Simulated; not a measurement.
**Single-point calculation, with input and output: AlGa₂N₃**

- system: AlGa₂N₃ (I-4m2, 6 atoms in the cell)
- method: DFT, PBE, plane waves, PAW, no spin polarisation

The structure derives from a Materials Project entry. Figures and captions count atoms from 1; the log counts them from 0 in places.

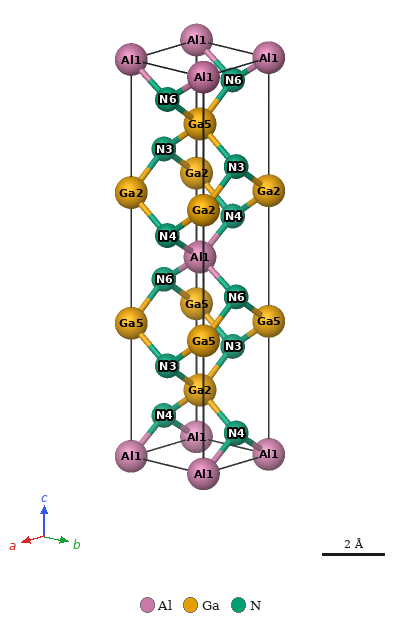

Fig. 1: The input geometry (ball-and-stick view of the cell 2 times as large as that of the calculation, set on its symmetry axes, seen at an oblique angle; atoms are numbered from 1 in the order of the input). Near neighbours in the crystal (not all of them lie inside the picture): Al has 4 N at 1.91 Å; Ga has 4 N at 1.96 to 1.97 Å; N has 4 Ga at 1.96 Å; N has 2 Al at 1.91 Å and 2 Ga at 1.97 Å.

### Results in brief

- outcome: converged
- space group (tolerance 0.01 Å): I-4m2 (119)
- electrons treated: 44
- free energy: −9260.0119 eV
- Fermi energy: 9.622 eV
- gap on the k-point mesh: 2.24 eV
- pressure: 0.00 GPa
- largest force (length of the vector): 0.001 eV/Å
- hardware: 2 threads of AMD EPYC (Zen 5), 32 GiB of memory available, shared host
- wall time: 2.5 s (CPU time 4.8 s)
- peak memory: 0.46 GiB

### Remarks

Settings chosen away from the usual ones: scf.mixing.preconditioner set to kerker.

### Input file
```yaml
crystal:
  lattice:
    - [0.0, -3.1846209354, 0.0]
    - [3.1846209354, 0.0, 0.0]
    - [-1.5923104677, 1.5923104677, 6.7354199124]
  atoms:
    - { symbol: Al, position: [0.0, 0.0, 0.0] }
    - { symbol: Ga, position: [0.6646263899, 0.6646263899, 0.3292527798] }
    - { symbol: "N", position: [0.75, 0.25, 0.5] }
    - { symbol: "N", position: [0.0784928544, 0.5784928544, 0.1569857088] }
    - { symbol: Ga, position: [0.3353736101, 0.3353736101, 0.6707472202] }
    - { symbol: "N", position: [0.4215071456, 0.9215071456, 0.8430142912] }
basis:
  ecutwfc: 420
kpoints:
  mp_grid: { grid: [10, 10, 10] }
hamiltonian:
  xc: pbe
scf:
  occupations: { method: gaussian, width: 0.02 }
  mixing: { preconditioner: kerker }
output:
  forces: true
  eigenvalues: true
  stress: true
```

Command:
```bash
dft run input.yaml --threads 2 --pin off --max-ram 5120MiB --backend cpu --events-out ev --progress --plain --runs-dir out
```

### Output
```
Engine: dft, x86_64-unknown-linux-gnu
Pseudopotentials: kind: paw
Pseudopotential: Al, paw, valence charge 3, recommended cutoff 420 eV (normal), Al.paw
Pseudopotential: Ga, paw, valence charge 13, recommended cutoff 420 eV (normal), Ga.paw
Pseudopotential: N, paw, valence charge 5, recommended cutoff 420 eV (normal), N.paw
Functional definition: PBE
  parameter kappa = 0.804
  parameter beta = 0.06672455060314922
  exchange = pbe_x(kappa = kappa, mu = beta*pi^2/3)
  correlation = pbe_c(beta = beta)
Crystal: 6 atoms, lattice volume = 68.309 Å³
Basis set: ecut = 420 eV, 1347 PW (Γ), exchange–correlation on 48×48×96 points (8 copies of the dense FFT grid, shifted against one another)
Bands: 28, of which v1, the nominal top of the filled ones, is band 22 counted from 1 (21 counted from 0)
Symmetry: 8 space group operations
Space group: I-4m2 (ITA 119), of the structure as read, at distance tolerance 4.1e-5 Å
k-points: 102 of 1000 (time reversal used)
Non-local potential: Al, projectors of the file, l = 0: 2, l = 1: 2, l = 2: 1
Non-local potential: Ga, projectors of the file, l = 0: 2, l = 1: 2, l = 2: 3, l = 3: 1
Non-local potential: N, projectors of the file, l = 0: 2, l = 1: 2, l = 2: 1
PAW form: soft (Blöchl's): semilocal exchange-correlation on the pseudo side does not see the compensation charge
PAW one-centre angular grid: Al, 110 points (default); XC on 64 Gauss nodes
PAW one-centre angular grid: Ga, 590 points (default); XC on 64 Gauss nodes
PAW one-centre angular grid: N, 110 points (default); XC on 64 Gauss nodes
Initial density: superposition of atomic densities (neutral atoms: chi_scale 0, normalization atom), corrected by the library's trained network
Initial wavefunctions: pseudopotential atomic-orbital guess
Functional: x = pbe(κ = 0.804, μ = 0.2195149727645171), c = pbe(β = 0.06672455060314922)
SCF iter   1: F=—  HF=-9260.011246 eV  |F-HF|=—  |Δ(HF+E_count)|=         —  Δρ=9.36e-4  dr2=1.02e-3  ethr=1.77e-3  ⟨swp⟩=6.1  Hψ=12087  notcnv=0  defer=1
SCF iter   2: F=—  HF=-9260.011730 eV  |F-HF|=—  |Δ(HF+E_count)|=   4.84e-4  Δρ=5.47e-4  dr2=3.41e-4  ethr=2.32e-6  ⟨swp⟩=2.0  Hψ=5491  notcnv=0  defer=43
SCF iter   3: F=—  HF=-9260.011830 eV  |F-HF|=—  |Δ(HF+E_count)|=   1.00e-4  Δρ=2.29e-4  dr2=1.43e-4  ethr=7.75e-7  ⟨swp⟩=2.0  Hψ=4966  notcnv=0  defer=1
automatic band count: iteration 3 solves 27 bands in place of 28: the levels show a gap, and the empty bands left out lie too high to hold charge; the band table lists the bands solved (type scf.n_extra_bands for more)
SCF iter   4: F=—  HF=-9260.011810 eV  |F-HF|=—  |Δ(HF+E_count)|=   2.04e-5  Δρ=1.07e-4  dr2=3.68e-5  ethr=3.26e-7  ⟨swp⟩=2.9  Hψ=5285  notcnv=0  defer=1
SCF iter   5: F=—  HF=-9260.011877 eV  |F-HF|=—  |Δ(HF+E_count)|=   6.75e-5  Δρ=8.69e-5  dr2=1.07e-5  ethr=8.36e-8  ⟨swp⟩=2.5  Hψ=4778  notcnv=0  defer=1
SCF iter   6: F=—  HF=-9260.011877 eV  |F-HF|=—  |Δ(HF+E_count)|=   1.11e-7  Δρ=2.92e-5  dr2=1.38e-6  ethr=2.43e-8  ⟨swp⟩=2.3  Hψ=4441  notcnv=0  defer=1
SCF iter   7: F=—  HF=-9260.011877 eV  |F-HF|=—  |Δ(HF+E_count)|=   4.19e-8  Δρ=8.89e-6  dr2=1.63e-7  ethr=3.14e-9  ⟨swp⟩=2.2  Hψ=3869  notcnv=0  defer=1
SCF iter   8: F=-9260.011877 eV  HF=-9260.011877 eV  |F-HF|=6.22e-10  |Δ(HF+E_count)|=   2.27e-8  Δρ=3.73e-6  dr2=1.07e-8  ethr=2.27e-10  ⟨swp⟩=4.7  Hψ=9890  notcnv=0
SCF 1 converged in 8 iterations: F = -9260.011877 eV  dr2 = 1.07e-8
  greatest PAW one-centre occupation: 0.995 electrons in one spin orbital (limit 2), on the Ga atom at site 1 (counted from 0), in its partial waves of l = 2
SCF converged after 8 iterations
Free energy (F): -9260.011877 eV
Harris-Foulkes:  -9260.011877 eV  (|F-HF|=6.22e-10)
Internal energy: -9260.011877 eV  (E = F + TS)
E sigma→0 (E₀):  -9260.011877 eV
Fermi energy:    9.622247 eV
--- Per-component energies (eV) ---
  E_band       = -20.339489
  E_kinetic    = 650.442384
  E_local      = -4712.400970  (includes V_loc(G=0)·N_el)
  E_nonlocal   = 1003.754015
  E_hartree    = 2155.312171
  E_xc         = -358.365924
  E_vxc        = -374.831756  (∫ρ·V_xc dr)
  E_paw        = -4835.644220  (= ΣΔE_a)
  E_vpaw       = -897.924893  (= ΣTr[D̂ρ^β])
  E_aug_tail   = 0.000297  (compensation charges beyond the density's cutoff)
  E_ewald      = -3163.109630
  E_smearing   = -0.000000  (= −TS)
  E_closure    = -0.000000  (closes the sum)
  Σ components = -9260.011877   (vs F -9260.011877, Δ=0.00e0)
--- Forces (eV/Å), atoms counted from 1 ---
  atom   1  Al    -0.00000000    -0.00000000     0.00000000
  atom   2  Ga    -0.00000000     0.00000000     0.00027666
  atom   3  N     -0.00000000     0.00000000     0.00000000
  atom   4  N      0.00000000     0.00000000    -0.00120779
  atom   5  Ga     0.00000000     0.00000000    -0.00027666
  atom   6  N      0.00000000    -0.00000000     0.00120779
  max |Σ_I F_I| component: 5.20e-18 eV/Å
--- Stress (GPa, compression-positive) ---
        0.006398       0.000000       0.000000
        0.000000       0.006398       0.000000
        0.000000       0.000000       0.001552
  P = ⅓ Tr σ = 0.0048 GPa (0.048 kbar)
--- Band table (eV; the first three rows and the last of 102) ---
  k-point 0: bands = ["-6.9694", "-6.1637", "-5.6595", "-4.7090", "-4.7090", "-4.6574", "-4.5730", "-4.5730", "-4.5421", "-4.4701", "-4.4371", "-4.2140", "-3.7239", "3.6712", "4.5108", "6.4614", "6.4614", "6.7573", "6.7573", "8.3842", "8.5005", "8.5005", "10.7438", "12.9597", "12.9866", "15.6785", "16.4101"]
  k-point 1: bands = ["-6.9523", "-6.1837", "-5.6634", "-4.7093", "-4.7093", "-4.6580", "-4.5727", "-4.5727", "-4.5427", "-4.4701", "-4.4371", "-4.2821", "-3.6340", "3.5328", "4.6793", "6.3852", "6.3852", "6.8604", "6.8604", "8.2451", "8.4705", "8.4705", "10.8927", "12.6553", "13.2660", "15.6553", "16.4487"]
  k-point 2: bands = ["-6.9019", "-6.2429", "-5.6729", "-4.7101", "-4.7101", "-4.6599", "-4.5718", "-4.5718", "-4.5453", "-4.4701", "-4.4371", "-4.3989", "-3.4578", "3.2793", "5.0267", "6.2680", "6.2680", "7.0558", "7.0558", "7.9069", "8.3838", "8.3838", "11.2514", "12.3802", "13.4441", "15.6117", "16.5677"]
  k-point 101: bands = ["-6.0999", "-5.6136", "-5.5934", "-4.6613", "-4.6580", "-4.5698", "-4.4945", "-4.4918", "-4.4567", "-4.4508", "-3.2371", "-3.0794", "-2.6279", "2.6195", "3.0347", "3.7812", "4.9532", "5.2252", "5.7866", "5.7958", "5.9854", "6.0102", "12.1638", "12.6807", "14.6006", "15.2358", "16.2082"]
```

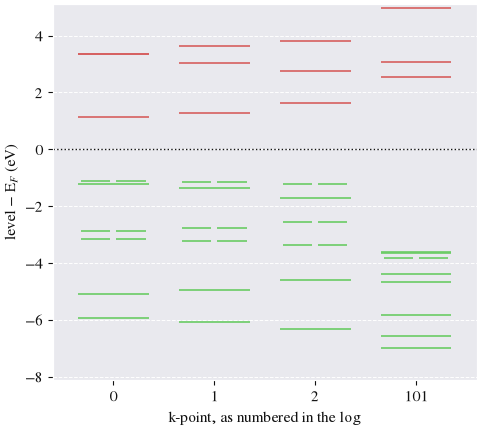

Fig. 2: Kohn–Sham levels near the Fermi level (dotted) at the few k-points that the log prints; levels within 0.02 eV of each other stand side by side. Among these points the highest filled and lowest empty levels are 2.24 eV apart, which is the gap on the mesh.
